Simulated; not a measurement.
# H_O in VO2F (Cc), charge 0, part 2 of 2

One charge state (0) of a hydrogen on a lattice site in VO2F (Cc), run in a cell of 64 host atoms with 1 O taken out and 1 H put in.

Plane-wave PAW DFT, PBEsol; relaxation and single points of a defect supercell.

So far: Set-up; Geometry, PBEsol.

### Step 2. Geometry, PBEsol (continued)

Level of this step: plane-wave PAW DFT, PBEsol; relaxation of all atoms of a defect supercell.

Step by step:

```csv
step,energy less that of the first step (eV),largest force component (eV/Å)
1,0.0000,3.6070
2,-1.4487,1.7053
3,-1.9524,0.4861
4,-2.0574,0.2693
5,-2.1129,0.2361
6,-2.1308,0.1063
7,-2.1284,0.1427
8,-2.1399,0.0885
9,-2.1392,0.1221
10,-2.1473,0.0792
11,-2.1480,0.0806
12,-2.1496,0.0610
13,-2.1501,0.0589
14,-2.1511,0.0427
15,-2.1522,0.0279
16,-2.1537,0.0217
17,-2.1545,0.0221
18,-2.1551,0.0160
```

Relaxation steps 7, 9 were tried and not accepted.

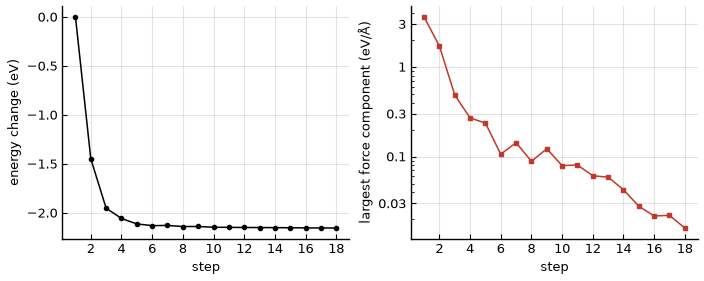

Energy and largest force along the relaxation.

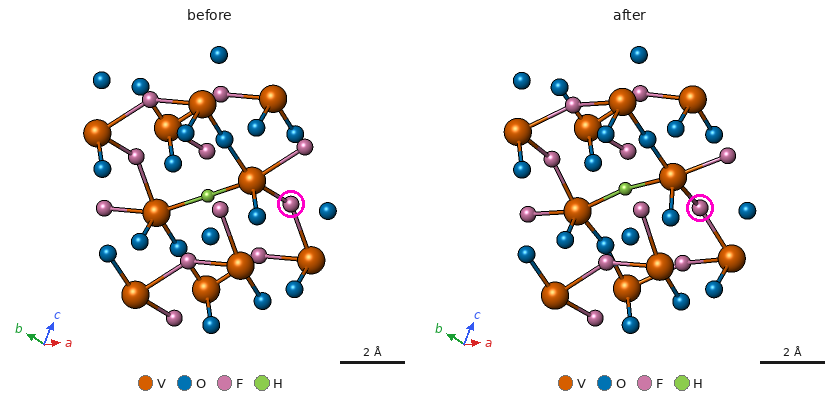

Before and after: the atoms that start within 5 Å of the centre. F48, which moves most, is ringed if it is among them. Bonds to atoms that aren't drawn are left out.

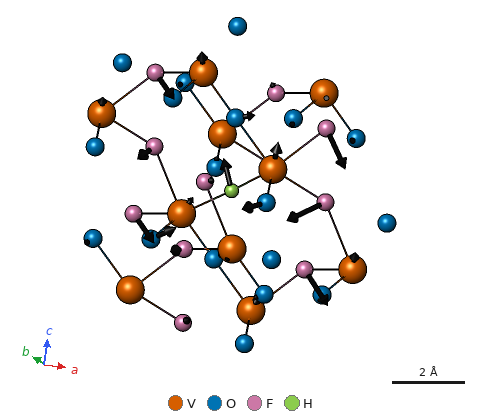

Displacements in the relaxation from the typed sites near the centre, exaggerated, the mean shift taken out; the longest in the cell stands for 0.39 Å. Bonds to atoms that aren't drawn are left out.

The atoms that moved most (Å, from the sites as typed, ahead of the random displacement, the mean shift of all atoms taken out):

| atom | dx | dy | dz | length |
| --- | --- | --- | --- | --- |
| F48 | 0.156 | 0.264 | -0.232 | 0.385 |
| F47 | 0.116 | -0.193 | -0.248 | 0.334 |
| F39 | 0.140 | -0.209 | -0.210 | 0.328 |
| F40 | 0.127 | 0.196 | -0.221 | 0.322 |
| O36 | -0.083 | -0.171 | 0.175 | 0.258 |
| F23 | 0.064 | -0.181 | -0.154 | 0.246 |
| F24 | 0.083 | 0.168 | -0.157 | 0.245 |
| H30 | 0.071 | 0.135 | 0.190 | 0.244 |

The largest force component ends at 0.0160 eV/Å, within the tolerance of 0.02 eV/Å. The energy fell by 2.16 eV, counted from the randomly displaced start.

Neighbours of H30 at the end:

```csv
atom,distance (Å)
V42,1.805
V17,1.806
F32,2.496
F48,2.499
O44,2.511
O36,2.521
O45,2.532
O19,2.551
O59,2.558
O61,2.560
```

### Step 3. Levels and charges at this geometry

Defect states can disperse in a cell of this size, so the energy is taken again at a 2×2×2 shifted mesh, on the relaxed structure. This run also reports how far each state near the gap is spread, and the spin density at the nuclei.

The sampling is now a 2×2×2 shifted mesh.

q0_M1.point/input.yaml

```yaml
crystal:
  checkpoint: "../q0_M1.relax.run"
  host: checkpoint
basis:
  ecutwfc: 420
  xc_grid: 2
hamiltonian:
  xc: pbesol
kpoints:
  mp_grid: { grid: [2, 2, 2], shift: [0.5, 0.5, 0.5] }
magnetization:
  spin_polarized: true
  initial_magnetization: 1
  spin_locking: { lock_magnetization: hard }
scf:
  occupations: { method: fermi_dirac, width: 0.01 }
  max_iter: 60
output:
  forces: true
  eigenvalues: true
  charged_corrections:
    epsilon: [[5.36, 0.0, -1.05], [0.0, 4.78, 0.0], [-1.05, 0.0, 5.39]]
    static_epsilon: [[25.77, 0.0, -18.98], [0.0, 17.42, 0.0], [-18.98, 0.0, 27.15]]
    defect_position: [0.515568, 0.495136, 0.529416]
  eigenstates: { localisation: true }
  populations: true
  efg: {}
checkpoint:
  read: "../q0_M1.relax.run"
  write: "../q0_M1.point.run"
  compress: false
  write_wavefunctions: false
  write_every: 100000
```

Launch:

```bash
dft run input.yaml --threads 4 --pin off --max-ram 7536MiB --backend cpu --events-out ev --progress --plain --runs-dir out
```

Numbers of over 12 decimals in the logs are rounded to 6 here.

The program printed:

```text
[...]
crystal.checkpoint: the structure is that of <dir>, a `relax` run, at its step 18: its result, under pbesol at a charge of 0 e; 64 atoms read, 0 with a starting moment; crystal.structure_sha256 for this input is
[...]
Crystal: 64 atoms, lattice volume = 803.695 Å³
Basis set: ecut = 420 eV, 15709 PW (Γ), exchange–correlation on 144×144×144 points (8 copies of the dense FFT grid, shifted against one another)
Bands: 318, of which v1, the nominal top of the filled ones, is band 254 counted from 1 (253 counted from 0)
Symmetry: 1 space group operations
[...]
k-points: 4 of 8 (time reversal used)
[...]
Stability of the state it starts from, as read at its close in the collinear treatment: not read negative (Ritz values of 1 − χ₀K, real part plus size of imaginary part, from 0.95 to 1.0, by its mixing steps under no symmetry); [...]
Starting moments: Σ|m| = 1 μB on 64 of 64 sites; this step starts from the density that it was given
[...]
iter 1 solved again at ethr=1.75e-5 eV; its pass at ethr=3.10e-3 eV (dr2=8.87e-2 eV) is discarded
[...]
SCF iter  15: F=-76404.756972 eV  HF=-76404.756972 eV  |F-HF|=2.68e-8  |Δ(HF+E_count)|=   2.85e-8  Δρ=1.10e-6 (↑1.10e-6 ↓9.62e-7)  dr2=4.16e-8  dr2_m=5.30e-10  M=1.000 μB ∫|m|=1.572 μB  ethr=8.03e-12  ⟨swp⟩=3.0  Hψ=5584  notcnv=0
SCF 1 converged in 15 iterations: F = -76404.756972 eV  dr2 = 4.16e-8
[...]
SCF converged after 15 iterations
[...]
Magnetization: 1.0000 μB (254.0000 up, 253.0000 down)
Absolute magnetization: 1.5720 μB (∫|ρ↑−ρ↓|, with the PAW one-centre terms)
[...]
Per-site moments (μB) at R_I (Å): [(0.000299655, 0.663547), (0.000267973, 0.662990), (-0.000481237, 0.663547), [... 61 left out ...]
Free energy (F): -76404.756972 eV
[...]
Internal energy: -76404.756318 eV  (E = F + TS)
E sigma→0 (E₀):  -76404.756645 eV
Entropy (-TS):   -0.000653 eV (-0.010 meV/atom)
Fermi energy:    5.205211 (↑ 5.212058, ↓ 4.428394) eV
[...]
--- Forces (eV/Å), atoms counted from 1 ---
  atom   1  V     -0.06740826     0.01503802     0.05080029
  atom   2  V     -0.06321841     0.02536577     0.02605643
  [... 14 atoms left out ...]
  atom  17  V     -0.06095606    -0.08627581     0.04933190
  [... 1 atom left out ...]
  atom  19  O     -0.03326530    -0.00730913    -0.00914442
  [... 10 atoms left out ...]
  atom  30  H     -0.01369630     0.00524192    -0.01465158
  [... 1 atom left out ...]
  atom  32  F     -0.00914989     0.06314120     0.03704842
  [... 3 atoms left out ...]
  atom  36  O      0.05158778    -0.02247021    -0.03482503
  [... 5 atoms left out ...]
  atom  42  V     -0.02739515     0.15858426    -0.05877979
  [... 1 atom left out ...]
  atom  44  O      0.01071247    -0.01547750     0.03047579
  atom  45  O     -0.01210263    -0.03707533    -0.02194613
  [... 2 atoms left out ...]
  atom  48  F      0.03936534    -0.08021803    -0.03158494
  [... 12 atoms left out ...]
  atom  61  O      0.06124785    -0.00434265     0.00584010
  [... 3 atoms left out ...]
  max |Σ_I F_I| component: 1.05e-4 eV/Å
--- PAW observables at the nuclei: V_zz in 10²¹ V/m², potentials from the cell's mean, atoms counted from 1 ---
  [... 32 lines on atoms farther from the defect left out ...]
  atom  17  V  V_zz =    +7.184395   η = 0.6842   by run symmetry: allowed
            electrostatic potential = -2684.263703 V   contact ρ = 65851.415357 e/Å³   contact ρ_s (e/Å³): all electrons -0.168125, valence +0.072570
  [... 2 lines on atoms farther from the defect left out ...]
  atom  19  O  V_zz =    +4.208832   η = 0.4586   by run symmetry: allowed
[...]
atom  30  H  V_zz =    +1.292898   η = 0.0162   by run symmetry: allowed
[...]
atom  32  F  V_zz =   +11.832528   η = 0.1447   by run symmetry: allowed
[...]
atom  36  O  V_zz =    -5.670629   η = 0.2747   by run symmetry: allowed
[...]
atom  42  V  V_zz =    +7.114866   η = 0.6201   by run symmetry: allowed
[...]
atom  44  O  V_zz =    -5.790453   η = 0.2357   by run symmetry: allowed
[...]
atom  45  O  V_zz =    +4.150661   η = 0.4163   by run symmetry: allowed
[...]
atom  48  F  V_zz =   +11.738524   η = 0.1688   by run symmetry: allowed
[...]
atom  61  O  V_zz =    +1.593261   η = 0.9841   by run symmetry: allowed
[...]
--- Band table (eV; the first three rows and the last of 8) ---
[...]
[... further k-points left out ...]
--- Löwdin populations: 64 sites ---
  site symbol       q [e]    m [muB]
     0      V     11.5892     0.0005
     1      V     11.5863     0.0005
  [... 14 atoms left out ...]
    16      V     11.6400     0.1437
  [... 1 atom left out ...]
    18      O      6.3942    -0.0161
  [... 10 atoms left out ...]
    29      H      1.2500    -0.0047
  [... 1 atom left out ...]
    31      F      7.4701     0.0011
  [... 3 atoms left out ...]
    35      O      6.4654    -0.0328
  [... 5 atoms left out ...]
    41      V     11.6410     0.1816
  [... 1 atom left out ...]
    43      O      6.4691    -0.0407
    44      O      6.3926    -0.0205
  [... 2 atoms left out ...]
    47      F      7.4714     0.0010
  [... 12 atoms left out ...]
    60      O      6.4194    -0.0008
  [... 3 atoms left out ...]
  spilling = 0.003020 (of n_electrons = 507.000000)
```

Elapsed: 4 min, on 4 threads of Arm Neoverse V1, shared host; peak memory 5.1 GiB.

Under PBEsol at a 2×2×2 shifted mesh the largest force component on this structure is 0.16 eV/Å, so it isn't at rest in these settings.

From eigenstates.tsv, first k-point; energies on the run's zero. The participation number counts the atoms that a state is spread over, of 64; bands count from 0.

| spin | band | energy (eV) | occupation | participation | largest share on | share |
| --- | --- | --- | --- | --- | --- | --- |
| down | 247 | 3.264 | 1.00 | 33.6 | O46 | 0.06 |
| down | 248 | 3.291 | 1.00 | 27.4 | O38 | 0.08 |
| down | 249 | 3.304 | 1.00 | 24.4 | O36 | 0.09 |
| down | 250 | 3.331 | 1.00 | 25.6 | O28 | 0.08 |
| down | 251 | 3.393 | 1.00 | 25.0 | O46 | 0.10 |
| down | 252 | 3.458 | 1.00 | 28.5 | O22 | 0.08 |
| down | 253 | 5.246 | 0.00 | 10.4 | V18 | 0.15 |
| down | 254 | 5.431 | 0.00 | 14.5 | V58 | 0.10 |
| down | 255 | 5.526 | 0.00 | 13.7 | V58 | 0.10 |
| down | 256 | 5.800 | 0.00 | 10.4 | V25 | 0.16 |
| down | 257 | 6.093 | 0.00 | 17.6 | V58 | 0.11 |
| up | 248 | 3.295 | 1.00 | 29.0 | O54 | 0.06 |
| up | 249 | 3.319 | 1.00 | 24.5 | O44 | 0.09 |
| up | 250 | 3.343 | 1.00 | 24.4 | O28 | 0.08 |
| up | 251 | 3.403 | 1.00 | 23.5 | O46 | 0.10 |
| up | 252 | 3.475 | 1.00 | 23.8 | O22 | 0.11 |
| up | 253 | 4.948 | 1.00 | 10.3 | V25 | 0.18 |
| up | 254 | 5.431 | 0.00 | 14.5 | V58 | 0.10 |
| up | 255 | 5.481 | 0.00 | 12.0 | V33 | 0.14 |
| up | 256 | 5.525 | 0.00 | 13.8 | V58 | 0.10 |
| up | 257 | 5.955 | 0.00 | 9.0 | V17 | 0.23 |
| up | 258 | 6.069 | 0.00 | 20.0 | V33 | 0.11 |

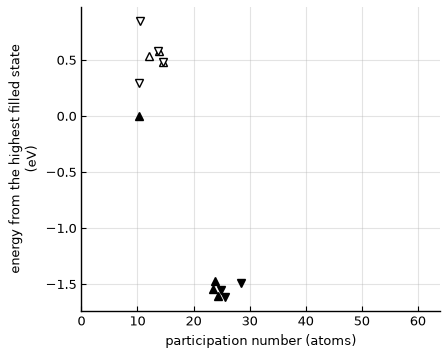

States next to the filling edge at the first k-point: energy against spread. Filled marks are occupied, open marks empty; triangles up and down are the spins.

Under PBEsol at the first k-point of a 2×2×2 shifted mesh, the highest filled state is spin up, spread over 10 of 64 atoms, and the lowest empty one, 0.30 eV above it, is spin down, spread over 10 of 64 atoms.

Löwdin populations of the atoms near the centre, and their excess over far atoms of the same element, which can also hold differences between inequivalent host sites (the log counts sites from 0):

```
atom  distance from the centre (Å)  electrons  excess
 H30                          0.25      1.250       -
 V42                          1.80     11.641   0.049
 V17                          1.80     11.640   0.048
 F48                          2.39      7.471   0.015
 O45                          2.40      6.393  -0.046
 O36                          2.40      6.465   0.027
 O19                          2.46      6.394  -0.044
 O44                          2.62      6.469   0.031
```

The largest moments in the atoms' spheres: V25 0.20, V34 0.18, V42 0.11, V17 0.09, V18 0.06, V41 0.05 μB.

Contact couplings A = (2/3) μ0 ge μB gN μN ρs / (2S h), for each element's most abundant magnetic isotope:

```
atom  isotope  distance from the centre (Å)  contact spin density (e/Å³)  A (MHz)
 V25      51V                          4.20                       -0.337    -58.7
 V34      51V                          4.00                       -0.307    -53.6
 V42      51V                          1.80                       -0.197    -34.4
 V17      51V                          1.80                       -0.168    -29.3
 V18      51V                          5.56                      -0.0925    -16.1
 V41      51V                          5.53                      -0.0893    -15.6
 V33      51V                          4.01                      -0.0846    -14.8
 V26      51V                          4.26                      -0.0813    -14.2
 H30       1H                          0.25                      -0.0162    -10.7
 O22      17O                          5.07                      -0.0968      8.7
```

### Step 4. A twin run

The first relaxation is repeated from another random start, with a change in its input.

q0_M1.try0/input.yaml

```yaml
crystal:
  lattice:
    - [4.57745195, -2.56252215, -0.00245987]
    - [4.57745195, 2.56252215, -0.00245987]
    - [-2.91056248, 0.0, 4.28389078]
  atoms:
    - { symbol: V, position: [0.76645262, 0.23566067, 0.79612723] }
    - { symbol: V, position: [0.23566067, 0.76645262, 0.29612723] }
    - { symbol: O, position: [0.48946902, 0.09945565, 0.60963918] }
    - { symbol: O, position: [-0.00972876, 1.03113529, 0.55883258] }
    - { symbol: O, position: [0.09945565, 0.48946902, 0.10963918] }
    - { symbol: O, position: [1.03113529, -0.00972876, 0.05883258] }
    - { symbol: F, position: [0.54353177, 0.60159274, 0.67175302] }
    - { symbol: F, position: [0.60159274, 0.54353177, 0.17175302] }
  supercell: [2, 2, 2]
  defects: [{ substitution: { at: 29, symbol: H } }]
basis:
  ecutwfc: 420
  xc_grid: 2
hamiltonian:
  xc: pbesol
kpoints:
  mp_grid: { grid: [1, 1, 1], shift: [0.25, 0.25, 0.25] }
magnetization:
  spin_polarized: true
  initial_magnetization: 1
  spin_locking: { lock_magnetization: hard }
scf:
  occupations: { method: fixed }
  max_iter: 60
output:
  forces: true
  charged_corrections:
    epsilon: [[5.36, 0.0, -1.05], [0.0, 4.78, 0.0], [-1.05, 0.0, 5.39]]
    static_epsilon: [[25.77, 0.0, -18.98], [0.0, 17.42, 0.0], [-18.98, 0.0, 27.15]]
    defect_position: [0.515568, 0.495136, 0.529416]
relax:
  f_tol: 0.05
  max_steps: 40
  random_displacement: { amplitude: 0.05, seed: 7019 }
```

The program printed:

```text
[...]
Crystal: 64 atoms, lattice volume = 803.695 Å³
Basis set: ecut = 420 eV, 15709 PW (Γ), exchange–correlation on 144×144×144 points (8 copies of the dense FFT grid, shifted against one another)
Bands: 318, of which v1, the nominal top of the filled ones, is band 254 counted from 1 (253 counted from 0)
Symmetry: 1 space group operations
k-points: 1
[...]
Starting moments: Σ|m| = 1 μB on 64 of 64 sites
[...]
SCF iter   1: F=—  HF=-76547.469455 eV  |F-HF|=—  |Δ(HF+E_count)|=         —  Δρ=2.33e-1 (↑2.32e-1 ↓2.33e-1)  dr2=2.26e3  dr2_m=2.08e-2  M=1.000 μB ∫|m|=1.014 μB  β_m=0.30  ethr=3.10e-3  ⟨swp⟩=4.0  Hψ=1774  notcnv=0  defer=112
[...]
SCF iter  19: F=-76403.096679 eV  HF=-76403.096693 eV  |F-HF|=1.35e-5  |Δ(HF+E_count)|=   1.12e-5  Δρ=2.70e-5 (↑2.70e-5 ↓2.02e-5)  dr2=2.38e-5  dr2_m=3.86e-7  M=1.000 μB ∫|m|=1.529 μB  ethr=4.56e-9  ⟨swp⟩=2.0  Hψ=1151  notcnv=0
SCF 1 converged in 19 iterations: F = -76403.096679 eV  dr2 = 2.38e-5
[...]
relax step   1: F+E_penalty+E_count = -76403.09667937 eV  Δ(F+E_penalty+E_count) = +0.000e0 eV  max|allowed force component| = 4.108e0 eV/Å  Δτ_max = 0.0000 Å  (19 SCF iters, dr2 threshold 6.25e-5 eV, accepted)
[...]
relax step   2: F+E_penalty+E_count = -76404.28642498 eV  Δ(F+E_penalty+E_count) = -1.190e0 eV  max|allowed force component| = 1.862e0 eV/Å  Δτ_max = 0.1202 Å  (11 SCF iters, dr2 threshold 1.00e-4 eV, accepted)
[...]
[... 1 atom left out ...]
  atom  32  F      0.00880744    -0.01268399    -0.01167508
  [... 3 atoms left out ...]
  atom  36  O      0.00139883    -0.01768492     0.00298122
  [... 5 atoms left out ...]
  atom  42  V      0.03508159     0.00439274     0.04148048
  [... 1 atom left out ...]
  atom  44  O     -0.00901368    -0.00766926     0.01648914
  atom  45  O     -0.02944561    -0.00206176    -0.02251943
  [... 2 atoms left out ...]
  atom  48  F      0.00281440     0.00525991     0.01313234
  [... 12 atoms left out ...]
  atom  61  O      0.03179319     0.00725215     0.01265776
  [... 3 atoms left out ...]
  max |Σ_I F_I| component: 5.38e-5 eV/Å
--- Band table (eV) ---
[...]
--- Relaxed structure (11 steps of the walk, 11 accepted, 0 SCFs on fresh bases) ---
  F+E_penalty+E_count = -76404.84519436 eV   max|allowed force component| = 4.438e-2 eV/Å
  atoms:
    - { symbol: V, position: [0.382177, 0.116413, 0.395003] }
    - { symbol: V, position: [0.117470, 0.382692, 0.145162] }
    [... 14 atoms left out ...]
    - { symbol: V, position: [0.387017, 0.620317, 0.405076] }
    [... 1 atom left out ...]
    - { symbol: O, position: [0.262114, 0.536762, 0.319207] }
    [... 10 atoms left out ...]
    - { symbol: H, position: [0.521737, 0.511065, 0.543037] }
    [... 1 atom left out ...]
    - { symbol: F, position: [0.300380, 0.771475, 0.581034] }
    [... 3 atoms left out ...]
    - { symbol: O, position: [0.506697, 0.510204, 0.293507] }
    [... 5 atoms left out ...]
    - { symbol: V, position: [0.619736, 0.388004, 0.664726] }
    [... 1 atom left out ...]
    - { symbol: O, position: [0.498900, 0.516141, 0.777673] }
    - { symbol: O, position: [0.536630, 0.262987, 0.543447] }
    [... 2 atoms left out ...]
    - { symbol: F, position: [0.783964, 0.287908, 0.567770] }
    [... 12 atoms left out ...]
    - { symbol: O, position: [0.549387, 0.746996, 0.558566] }
    [... 3 atoms left out ...]
[key lines of the parts left out:]
SCF converged after 6 iterations
Magnetization: 1.0000 μB (254.0000 up, 253.0000 down)
Free energy (F): -76404.845194 eV
Fermi energy:    4.941121 (↑ 4.941121, ↓ 3.462655) eV
```

The job ended after 6.4 min (4 threads; peak memory 2.8 GiB; 25 min of CPU time).

The run converged with other settings, drawn as a test and not checked for convergence; the results below rest on the first set.

What was changed: loose forces.

Its energy stands 0.009 eV above that of the sound run.

### Step 5. Summary of results

| Quantity | Value |
| --- | --- |
| charge | 0 |
| total moment | 1.00 μB, locked in the input |
| energy gained in the first finished relaxation of this state as set up | 2.16 eV, from the randomly displaced start |
| largest displacement from the ideal sites | 0.39 Å |
| neighbours of H30 | V 1.80, V 1.81, F 2.50, F 2.50, O 2.51, O 2.52, O 2.53, O 2.55, O 2.56, O 2.56 Å |
| move of H30 off its site | 0.24 Å |
| highest filled state at the first k-point | spin up, spread over 10 of 64 atoms |
| lowest empty state at the first k-point | 0.30 eV above it, spin down, spread over 10 of 64 atoms |

At charge 0 the cell relaxes by 2.16 eV from its start (a figure that depends in part on that start) in its first finished relaxation; after the last one (PBEsol) atoms stand up to 0.39 Å from the ideal sites; at the first k-point the highest filled state is spread over 10 of 64 atoms and the lowest empty one lies 0.30 eV above it. The energy fell by 2.155 eV from the randomly displaced start; against the sites as typed, F48 ends farthest off, by 0.39 Å, once the mean shift is taken out. Keep in mind: PBEsol makes the gap too small and tends to spread out bound carriers; force components of up to 0.16 eV/Å remain in a run at the final settings.

[Logs are printed without paths, hosts, clocks, repeated set-up lines and the standing remarks that a program may print on its own settings, such as how far it seeks lower states.]

[Hosts, paths, dates, database ids (printed as entryN), source tags and the programs' standing remarks are cut or masked in the printed files.]

[A defect's name tells the site on which it was built; relaxed atoms can leave that site.]

[For some hosts the program warned that the k-mesh of the response run may be too coarse for force constants and the static dielectric constant; such warnings are not shown here.]
